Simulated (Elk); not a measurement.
# MnS (Rambergite): which magnetic order is lowest, part 2 of 2

Does MnS (Rambergite) prefer parallel or opposed moments, or none?

Elk 11.2.3 (patched build); PBE with U = 4.00 eV on Mn d; all-electron APW+lo, Dirac cores, scalar-relativistic bands.

So far. Step 2 (Start 1: ferro ++): After 22 cycles the largest moment stands at 4.56 μB.

The database entry behind the starting cell differs from later determinations by our own check (about 0.3 % short against later determinations), so it need not match the best structure at ambient conditions.

### Step 3. Order 2, typed as antiferro +-

An opposed order shows whether the pairs that it reverses prefer unlike signs.

Contents of elk.in:

```
tasks
  0

xctype
  20

rgkmax
  7.0

nempty
  12

swidth
  0.001837

reducebf
  0.6

epsengy
  1e-05

maxscl
  100

lmaxi
  3

lmaxo
  10

lmaxapw
  10

spinpol
  .true.

sppath
  './'

avec
  7.51355107151 0.00000000000 0.00000000000
  -3.75677553576 6.50692610047 0.00000000000
  0.00000000000 0.00000000000 12.15471843359

atoms
  2
  'Mn.in'
  2
  0.3333333333 0.6666666667 0.0000000000   0.000000 0.000000 -0.450000
  0.6666666667 0.3333333333 0.5000000000   0.000000 0.000000 0.450000
  'S.in'
  2
  0.3333333333 0.6666666667 0.3850000000   0.000000 0.000000 0.000000
  0.6666666667 0.3333333333 0.8850000000   0.000000 0.000000 0.000000

ngridk
  8 8 4

dft+u
  1 1
  1 2 0.146997 0.000000
```

Command:

```bash
> OMP_NUM_THREADS=4 elk
```

Numbers of over 12 decimals in the logs are rounded to 6 here.

Log:

```text
┌─────────────────────────┐
│ Elk code version 11.2.3 │
└─────────────────────────┘

All units are atomic (Hartree, Bohr, etc.)

┌─────────────────────────────────────────────────┐
│ Ground-state run starting from atomic densities │
└─────────────────────────────────────────────────┘

Lattice vectors :
   7.513551072       0.000000000       0.000000000
  -3.756775536       6.506926100       0.000000000
   0.000000000       0.000000000       12.15471843

Species : 1 (Mn)
 parameters loaded from : Mn.in
 name : manganese
 nuclear charge    :   -25.00000000
 electronic charge :    25.00000000
 atomic mass :    100145.9370
 muffin-tin radius :    2.351786898
 number of radial points in muffin-tin :    993
 inner part over the whole radius :   0.9857453869E-02
 number on inner part of muffin-tin    :    699
 approximate nuclear radius :   0.7074591925E-04
 number of mesh points to nuclear radius :    330
 atomic positions (lattice), magnetic fields (Cartesian) :
  1 :   0.00000000  0.00000000  0.00000000    0.00000000  0.00000000 -0.45000000
  2 :   0.33333333  0.66666667  0.50000000    0.00000000  0.00000000  0.45000000

Species : 2 (S)
 parameters loaded from : S.in
 name : sulphur
 nuclear charge    :   -16.00000000
 electronic charge :    16.00000000
 atomic mass :    58450.91931
 muffin-tin radius :    2.155804656
 number of radial points in muffin-tin :    793
 inner part over the whole radius :   0.9951310601E-02
 number on inner part of muffin-tin    :    554
 approximate nuclear radius :   0.6195814986E-04
 number of mesh points to nuclear radius :    251
 atomic positions (lattice), magnetic fields (Cartesian) :
  1 :   0.00000000  0.00000000  0.38500000    0.00000000  0.00000000  0.00000000
  2 :   0.33333333  0.66666667  0.88500000    0.00000000  0.00000000  0.00000000

Total number of atoms per unit cell :    4
Total muffin-tin volume :    192.9071138
 ratio of muffin-tin to unit cell volume :   0.3246251948

Spin treatment :
 spin-polarised
 global magnetic field (Cartesian) :    0.000000000       0.000000000       0.000000000
 collinear magnetisation in z-direction

Number of Bravais lattice symmetries :   24
Number of crystal symmetries         :   12
Crystal has no inversion symmetry
Complex Hermitian eigensolver will be used

k-point grid :      8     8     4
k-point offset :    0.000000000       0.000000000       0.000000000
k-point set is reduced with full crystal symmetry group
Total number of k-points :       40

Muffin-tin radius times maximum |G+k| :    7.000000000
 using average radius
Maximum |G+k| for APW functions       :    3.105871469
Maximum (1/2)|G+k|²                   :    4.823218790
Maximum |G| for potential and density :    12.00000000
Constant for pseudocharge density :    7
 order of it for each species :   14  14
 order of it for pair densities of each species (exact exchange by exxq0 0: 18) :   11   8
Radial integration step length :    1

G-vector grid sizes :     30    30    48
Number of G-vectors :    17369

Maximum angular momentum used for
 APW functions            :   10
 outer part of muffin-tin :   10
 inner part of muffin-tin :    3

Number of empty states         :     48
Total number of valence states :    140
Total number of core states    :     40

Third-order local-orbitals added for an l without core states : T
Total number of local-orbitals :     56

Exchange-correlation functional :     20     0     0
 Perdew-Burke-Ernzerhof, Phys. Rev. Lett. 77, 3865 (1996)
 gradient requirement :    1
 generalised gradient approximation (GGA)

DFT+U calculation
 fully localised limit (FLL)
 see Phys. Rev. B 52, R5467 (1995)
 species : 1 (Mn), l = 2, U =   0.14699700, J =   0.00000000

Smearing type :    3
 Fermi-Dirac
Smearing width :   0.1837000000E-02
Effective electronic temperature (K) :    580.0787206

Mixing type :    3
 Broyden mixing, J. Phys. A: Math. Gen. 17, L317 (1984)

Kohn-Sham potential initialised from atomic data

┌──────────────────────────────┐
│ Self-consistent loop started │
└──────────────────────────────┘

┌─────────────────┐
│ Loop number : 1 │
└─────────────────┘

Energies :
 Fermi                       :     0.38076028444769E-01
 sum of occupied eigenvalues :     -1811.2474992315
 electron kinetic            :      3149.8840687932
 core electron kinetic       :      2883.7316415252
 Coulomb                     :     -6110.1273004567
 Coulomb potential           :     -4745.9132192090
 nuclear-nuclear             :     -441.18693632753
 electron-nuclear            :     -6602.7209188013
 Hartree                     :      933.78055467217
 Madelung                    :     -3737.1706908522
 xc potential                :     -214.85302998710
 xc effective B-field        :    -0.544940
 external B-field            :      0.000000
 exchange                    :     -152.73671447399
 correlation                 :     -3.469504
 DFT+U                       :     0.582806
 electron entropic           :    -0.73738097559175E-03
 total energy                :     -3115.8673820129
 (external B-field energy excluded from total)

Density of states at Fermi energy :    67.68689147
 (states/Hartree/unit cell)

Estimated indirect band gap :   0.7917437123E-03
 from k-point 40 to k-point 10
Estimated direct band gap   :   0.1733934253E-01
 at k-point 30

Charges :
 core                        :    40.00000000
 valence                     :    42.00000000
 interstitial                :    5.874098102
 muffin-tins (core leakage)
  species : 1 (Mn)
   atom 1                    :    23.57804885     ( -0.2235078416E-06)
   atom 2                    :    23.57804885     ( -0.2235078416E-06)
  species : 2 (S)
   atom 1                    :    14.48490210     (  0.9360850382E-04)
   atom 2                    :    14.48490210     (  0.9360850382E-04)
 total in muffin-tins        :    76.12590190
 total calculated charge     :    81.99981599
 total charge                :    82.00000000
 error                       :   0.1840059611E-03

Moments :
 interstitial                :   0.1239261459E-10
 muffin-tins
  species : 1 (Mn)
   atom 1                    :    3.772604757
   atom 2                    :   -3.772604757
  species : 2 (S)
   atom 1                    :  -0.6570834559E-01
   atom 2                    :   0.6570834559E-01
 total in muffin-tins        :    0.000000000
 total moment                :   0.1239261459E-10

[... earlier loops left out ...]

┌──────────────────┐
│ Loop number : 22 │
└──────────────────┘

Energies :
 Fermi                       :     0.167702
 sum of occupied eigenvalues :     -1801.5709473156
 electron kinetic            :      3147.9858591825
 core electron kinetic       :      2883.3260635141
 Coulomb                     :     -6108.1811486386
 Coulomb potential           :     -4747.2140923816
 nuclear-nuclear             :     -441.18693632753
 electron-nuclear            :     -6597.4256757203
 Hartree                     :      930.43146340923
 Madelung                    :     -3734.5741024478
 xc potential                :     -201.56474018601
 xc effective B-field        :    -0.777973
 external B-field            :      0.000000
 exchange                    :     -152.67574544593
 correlation                 :     -3.454180
 DFT+U                       :     0.640600
 electron entropic           :    -0.39808314005529E-11
 total energy                :     -3115.6846152643
 (external B-field energy excluded from total)

Density of states at Fermi energy :   0.5468472832E-07
 (states/Hartree/unit cell)

Estimated indirect band gap :   0.8381694305E-01
 from k-point 1 to k-point 1
Estimated direct band gap   :   0.8381694305E-01
 at k-point 1

Charges :
 core                        :    40.00000000
 valence                     :    42.00000000
 interstitial                :    6.072616043
 muffin-tins (core leakage)
  species : 1 (Mn)
   atom 1                    :    23.45687708     ( -0.2235080849E-06)
   atom 2                    :    23.45687708     ( -0.2235080849E-06)
  species : 2 (S)
   atom 1                    :    14.50681490     (  0.9528049570E-04)
   atom 2                    :    14.50681490     (  0.9528049570E-04)
 total in muffin-tins        :    75.92738396
 total calculated charge     :    81.99981442
 total charge                :    82.00000000
 error                       :   0.1855792673E-03

Moments :
 interstitial                :   0.8594558058E-11
 muffin-tins
  species : 1 (Mn)
   atom 1                    :    4.505365073
   atom 2                    :   -4.505365073
  species : 2 (S)
   atom 1                    :  -0.2292720060E-01
   atom 2                    :   0.2292720060E-01
 total in muffin-tins        :    0.000000000
 total moment                :   0.8594558058E-11

┌──────────────────────────────┐
│ Self-consistent loop stopped │
└──────────────────────────────┘

Wrote STATE.OUT
```

Wall time 9.1 min (4 threads of Intel Xeon Platinum 8488C (Sapphire Rapids), shared host); peak memory 0.59 GiB.

Spin moment in the muffin-tin sphere by atom:

```
atom  spin moment in the muffin-tin sphere (μB)
 Mn1                                       4.51
 Mn2                                      -4.51
  S3                                      -0.02
  S4                                       0.02
```

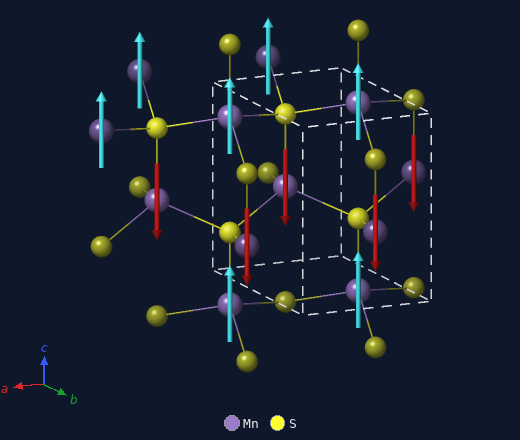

Spin moment in the muffin-tin sphere as arrows, the longest 4.51 μB. Up and down stand for the sign. Arrows give size and sign along the axis of quantisation, drawn up and down the page. The two directions have two colours. 2×1×1 cells are drawn. Some periodic images of atoms are drawn too.

Numbers from this step:

* density of states at the Fermi level: 2.01e-9 states/eV/cell
* moment between the spheres: 0 μB
* magnetization: 0 μB
* final state: antiferromagnetic

It lies 58.6 meV a seeded atom under the first start, and its largest moment is 4.51 μB against 4.56 μB.

### Step 4. Order 3, typed as no spin polarisation

This run holds no moments, which gives a state to set the others against.

elk.in, as its differences from that of step 3:

```diff
@@ -14,5 +14,2 @@
   0.001837
-
-reducebf
-  0.6
 
@@ -33,5 +30,2 @@
 
-spinpol
-  .true.
-
 sppath
@@ -48,4 +42,4 @@
   2
-  0.3333333333 0.6666666667 0.0000000000   0.000000 0.000000 -0.450000
-  0.6666666667 0.3333333333 0.5000000000   0.000000 0.000000 0.450000
+  0.3333333333 0.6666666667 0.0000000000   0.000000 0.000000 0.000000
+  0.6666666667 0.3333333333 0.5000000000   0.000000 0.000000 0.000000
   'S.in'
```

Command:

```bash
> OMP_NUM_THREADS=4 elk
```

Log:

```text
┌─────────────────────────┐
│ Elk code version 11.2.3 │
└─────────────────────────┘

All units are atomic (Hartree, Bohr, etc.)

┌─────────────────────────────────────────────────┐
│ Ground-state run starting from atomic densities │
└─────────────────────────────────────────────────┘

Lattice vectors :
   7.513551072       0.000000000       0.000000000
  -3.756775536       6.506926100       0.000000000
   0.000000000       0.000000000       12.15471843

Species : 1 (Mn)
 muffin-tin radius :    2.351786898
[...]
muffin-tins (core leakage)
  species : 1 (Mn)
   atom 1                    :    23.55606574     ( -0.2235077616E-06)
   atom 2                    :    23.55606574     ( -0.2235077616E-06)
  species : 2 (S)
   atom 1                    :    14.40015645     (  0.9328410898E-04)
   atom 2                    :    14.40015645     (  0.9328410898E-04)
 total in muffin-tins        :    75.91244439
 total calculated charge     :    81.99980921
 total charge                :    82.00000000
 error                       :   0.1907856433E-03

┌──────────────────────────────┐
│ Self-consistent loop stopped │
└──────────────────────────────┘

Wrote STATE.OUT

[key lines of the parts left out:]
total energy                :     -3115.3754851332
```

The job ended after 2.8 min (4 threads; peak memory 0.5 GiB; 11 min of CPU time).

This step gave:

```yaml
density_of_states_at_the_fermi_level: 2.374 states/eV/cell
final_state: non-magnetic (no spin polarisation)
```

It lies 4147 meV a seeded atom over the first start.

### Step 5. Energies of the orders

These are free energies at a smearing of 0.05 eV, so its entropy term is in the differences. They are divided by the number of seeded atoms, so that cells of unlike size compare.

Orders:

```
               start        final state  typed order kept  energy over the lowest (meV a seeded atom)  largest sphere moment (μB)  net moment (μB a primitive cell)  DOS at the Fermi level (states/eV a primitive cell)  mesh matched  CPU time (s)
            ferro ++      ferromagnetic               yes                                       58.56                       4.562                                10                                                    0           yes          2036
        antiferro +-  antiferromagnetic               yes                                           0                       4.505                                 0                                                    0           yes          2014
no spin polarisation       non-magnetic                 -                                        4206                           0                                 0                                                2.374           yes         647.6
```

### Step 6. Results

```
lowest state found                      : antiferromagnetic (typed antiferro +-)
largest site moment                     : 4.51 μB
next state                              : ferromagnetic, 58.6 meV a seeded atom higher
run without spin seeds, over the lowest : 4206 meV a seeded atom
```

What this shows: The lowest state found is antiferromagnetic, reached from the start antiferro +-, with moments up to 4.51 μB. The next state costs 59 meV a seeded atom. Under a U a spinless open shell is left with part-filled orbitals, which the U penalises, so its energy is no clean measure of what the moments gain. Only 3 starts are shown; other collinear patterns, canted and longer-period orders are not.

[Logs and program files are shortened in this print: banners, set-up blocks, solver, clock and traceback lines can be left out without a mark of their own.]

[Logs are printed without paths, hosts, clocks, repeated set-up lines and the standing remarks that a program may print on its own settings, such as how far it seeks lower states.]

[Hosts, paths, dates, database ids (printed as entryN), source tags and the programs' standing remarks are cut or masked in the printed files.]

[Where a cell is said to come from a database of computed structures, the database is the Materials Project.]
